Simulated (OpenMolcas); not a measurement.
# Multiconfigurational calculation, with input and output: Tm³⁺

System: Tm³⁺, among 8 point charges of −1.5 e at 2.92 Å, cube (Oh), whose field is part of the energies.
Method: state-averaged SS-CASPT2, IPEA shift 0.25, imaginary shift 0.1 hartree, closed shells 5s 5p correlated, active space 12 electrons in the shell 4f, basis ANO-RCC-VDZP, DKH2 scalar Hamiltonian, spin-orbit coupling by RASSI with atomic mean-field integrals (OpenMolcas).

### Key numbers

- outcome: converged; degenerate states are split by up to 398 cm⁻¹
- energy of the lowest spin-free term: −13560.73186 hartree
- energy of the lowest spin-orbit level: −13560.76397 hartree
- CASPT2 correlation energy: −0.8344 hartree
- largest spread among components of a term: 397.9 cm⁻¹
- lowest reference weight: 0.885
- hardware: 1 CPU thread, shared host
- wall time: 12 s

### Notes

The components of ¹T1, which symmetry makes degenerate, are split by 398 cm⁻¹ in CASPT2, and those of 4 more by over 50 cm⁻¹. This is an artefact; the levels of such states rest on averages and are uncertain by about as much. To bear in mind: point charges have no covalency.

### Input file
```
&GATEWAY
Coord
1

Tm 0.0 0.0 0.0
Basis=ANO-RCC-VDZP
Group=XYZ
NoMove
AngMom=0.0 0.0 0.0
AMFI
XField
4 Angstrom 0
1.685863 1.685863 1.685863 -1.500000
1.685863 1.685863 -1.685863 -1.500000
1.685863 -1.685863 1.685863 -1.500000
1.685863 -1.685863 -1.685863 -1.500000
&SEWARD
&RASSCF
FileOrb=start.orb
Symmetry=1
Spin=3
nActEl=12 0 0
Inactive=15 12
Ras2=0 7
CIRoot=21 21 1
SDav=21
CIMx=300
Iter=120 100
PrWF=0.3
OrbListing=Nothing
MaxOrb=0
>>> COPY $Project.JobIph JOB001
&RASSCF
FileOrb=start.orb
Symmetry=1
Spin=1
nActEl=12 0 0
Inactive=15 12
Ras2=0 7
CIRoot=28 28 1
SDav=28
CIMx=300
Iter=120 100
PrWF=0.3
OrbListing=Nothing
MaxOrb=0
CIOnly
>>> COPY $Project.JobIph JOB002
&RASSI
NrOfJobIphs=2 21 27
1 2 3 4 5 6 7 8 9 10 11 12 13 14 15 16 17 18 19 20 21
1 2 3 4 5 6 7 8 9 10 11 12 13 14 15 16 17 18 19 20 21 22 23 24 25 26 27
IphNames
JOB001
JOB002
EJob
SpinOrbit
DIPRint=1.0
SOCoupling=1000.0
Subsets=2
Property=9
'ANGMOM' 1 'ANGMOM' 2 'ANGMOM' 3 'MLTPL  1' 1 'MLTPL  1' 2 'MLTPL  1' 3
'AMFI' 1 'AMFI' 2 'AMFI' 3
SOProperty=3
'ANGMOM' 1 'ANGMOM' 2 'ANGMOM' 3
>>> COPY JOB001 $Project.JobIph
&CASPT2
Multistate=21 1 2 3 4 5 6 7 8 9 10 11 12 13 14 15 16 17 18 19 20 21
NoMult
Frozen=14 9
IPEA=0.25
Imaginary=0.1
MaxIter=60
WThr=0.0 0.3 0.05
PrWF=0.5
NoMix
>>> COPY JOB002 $Project.JobIph
&CASPT2
Multistate=27 1 2 3 4 5 6 7 8 9 10 11 12 13 14 15 16 17 18 19 20 21 22
23 24 25 26 27
NoMult
Frozen=14 9
IPEA=0.25
Imaginary=0.1
MaxIter=60
WThr=0.0 0.3 0.05
PrWF=0.5
NoMix
```

The file start.orb holds starting orbitals from an earlier step. A driver script formed the levels outside the program, from RASSI's spin-orbit matrix and the CASPT2 energies (for multi-state variants, the effective Hamiltonian), averaged over the components of each term or state. The log and the time are those of the CASPT2 step.

Run as:
```bash
OMP_NUM_THREADS=1 MOLCAS_MEM=2252 MOLCAS_PROJECT=a pymolcas a.inp > a.log  # once for each step of the input, in one work folder
```

### Output (extracts)
```
--- CASPT2 ---
Orbital specifications:
      -----------------------

      Symmetry species                           1   2
                                                ag  au
      Frozen orbitals                           14   9
      Inactive orbitals                          1   3
      Active orbitals                            0   7
      Secondary orbitals                        21  13
      Deleted orbitals                           0   0
      Number of basis functions                 36  32
Type of calculation                        SS-CASPT2
      Fock operator                              state-specific
      IPEA shift                                 0.25
      Real shift                                 0.00
      Imaginary shift                            0.10
      The input orbitals will be transformed to quasi-canonical
Reference energy:      -13559.8975033061
      E2 (Non-variational):      -0.8341181893
      Shift correction:          -0.0002356139
      E2 (Variational):          -0.8343538032
      Total energy:          -13560.7318571093
      Residual norm:              0.0000000637
      Reference weight:           0.88802
      Contributions to the CASPT2 correlation energy
      Active & Virtual Only:         -0.4209920985
      One Inactive Excited:          -0.2674002741
      Two Inactive Excited:          -0.1457258167
Reference energy:      -13559.8975033061
      E2 (Non-variational):      -0.8341293087
      Shift correction:          -0.0002356260
      E2 (Variational):          -0.8343649347
      Total energy:          -13560.7318682407
      Residual norm:              0.0000000647
      Reference weight:           0.88802
      Contributions to the CASPT2 correlation energy
      Active & Virtual Only:         -0.4209953047
      One Inactive Excited:          -0.2674083186
      Two Inactive Excited:          -0.1457256855
::    CASPT2 Root  1     Total energy: -13560.73185711
::    CASPT2 Root  2     Total energy: -13560.73186824
::    CASPT2 Root  3     Total energy: -13560.73185053
::    CASPT2 Root  4     Total energy: -13560.73163094
::    CASPT2 Root  5     Total energy: -13560.73162346
::    CASPT2 Root  6     Total energy: -13560.73161072
::    CASPT2 Root  7     Total energy: -13560.73097008
::    CASPT2 Root  8     Total energy: -13560.73130100
::    CASPT2 Root  9     Total energy: -13560.73141088
::    CASPT2 Root 10     Total energy: -13560.73148779
::    CASPT2 Root 11     Total energy: -13560.73145507
::    CASPT2 Root 12     Total energy: -13560.70175946
::    CASPT2 Root 13     Total energy: -13560.70175951
::    CASPT2 Root 14     Total energy: -13560.70176144
::    CASPT2 Root 15     Total energy: -13560.70187417
::    CASPT2 Root 16     Total energy: -13560.70185705
::    CASPT2 Root 17     Total energy: -13560.70185112
::    CASPT2 Root 18     Total energy: -13560.70138817
::    CASPT2 Root 19     Total energy: -13560.58214076
::    CASPT2 Root 20     Total energy: -13560.58214371
::    CASPT2 Root 21     Total energy: -13560.58207313
--- CASPT2 ---
Orbital specifications:
      -----------------------

      Symmetry species                           1   2
                                                ag  au
      Frozen orbitals                           14   9
      Inactive orbitals                          1   3
      Active orbitals                            0   7
      Secondary orbitals                        21  13
      Deleted orbitals                           0   0
      Number of basis functions                 36  32
Type of calculation                        SS-CASPT2
      Fock operator                              state-specific
      IPEA shift                                 0.25
      Real shift                                 0.00
      Imaginary shift                            0.10
      The input orbitals will be transformed to quasi-canonical
Reference energy:      -13559.8567136011
      E2 (Non-variational):      -0.8316822900
      Shift correction:          -0.0002342127
      E2 (Variational):          -0.8319165026
      Total energy:          -13560.6886301038
      Residual norm:              0.0000001890
      Reference weight:           0.88875
      Contributions to the CASPT2 correlation energy
      Active & Virtual Only:         -0.4197345262
      One Inactive Excited:          -0.2662301202
      Two Inactive Excited:          -0.1457176435
Reference energy:      -13559.8564067990
      E2 (Non-variational):      -0.8352191150
      Shift correction:          -0.0002417386
      E2 (Variational):          -0.8354608536
      Total energy:          -13560.6918676527
      Residual norm:              0.0000001487
      Reference weight:           0.88761
      Contributions to the CASPT2 correlation energy
      Active & Virtual Only:         -0.4220635348
      One Inactive Excited:          -0.2674155157
      Two Inactive Excited:          -0.1457400645
::    CASPT2 Root  1     Total energy: -13560.68863010
::    CASPT2 Root  2     Total energy: -13560.69186765
::    CASPT2 Root  3     Total energy: -13560.69005466
::    CASPT2 Root  4     Total energy: -13560.69040917
::    CASPT2 Root  5     Total energy: -13560.68833879
::    CASPT2 Root  6     Total energy: -13560.68832204
::    CASPT2 Root  7     Total energy: -13560.68836895
::    CASPT2 Root  8     Total energy: -13560.68821545
::    CASPT2 Root  9     Total energy: -13560.68833950
::    CASPT2 Root 10     Total energy: -13560.61614353
::    CASPT2 Root 11     Total energy: -13560.61610940
::    CASPT2 Root 12     Total energy: -13560.61608277
::    CASPT2 Root 13     Total energy: -13560.61541170
::    CASPT2 Root 14     Total energy: -13560.61529884
::    CASPT2 Root 15     Total energy: -13560.58689815
::    CASPT2 Root 16     Total energy: -13560.58405983
::    CASPT2 Root 17     Total energy: -13560.58530331
::    CASPT2 Root 18     Total energy: -13560.58411063
::    CASPT2 Root 19     Total energy: -13560.58605156
::    CASPT2 Root 20     Total energy: -13560.58641136
::    CASPT2 Root 21     Total energy: -13560.58632907
::    CASPT2 Root 22     Total energy: -13560.58726447
::    CASPT2 Root 23     Total energy: -13560.58074929
::    CASPT2 Root 24     Total energy: -13560.58076439
::    CASPT2 Root 25     Total energy: -13560.58062020
::    CASPT2 Root 26     Total energy: -13560.58478953
::    CASPT2 Root 27     Total energy: -13560.58443480
```

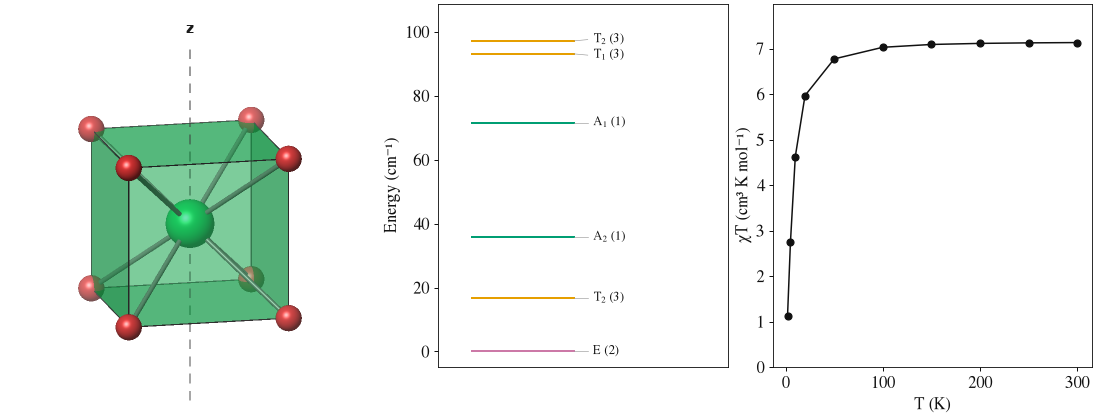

Fig. 1: Tm³⁺ (4f¹²) among 8 point charges of −1.5 e at 2.92 Å, arranged as: cube (Oh), with its levels and susceptibility. Labels give the representation in O, Td, D4 or D3 as the site allows (double group for half-integer spin) where it could be assigned and, in brackets, the degeneracy; spin-free states, where drawn, share the zero of the spin-orbit levels. Powder susceptibility by Van Vleck's formula. The ground level is E, doubly degenerate, 99 % from states of spin multiplicity 3 (of the 28 states of multiplicity 1, 27 enter the spin-orbit step), effective J = 6.00, with |mJ| = 0 the largest share (44 %). Its principal g values are all close to zero. The next level lies at 17 cm⁻¹ (T₂). The lowest J multiplet spreads over 97 cm⁻¹. χT is 1.11 cm³ K mol⁻¹ at 2 K and 7.13 at 300 K, an effective moment of 7.55 μB.
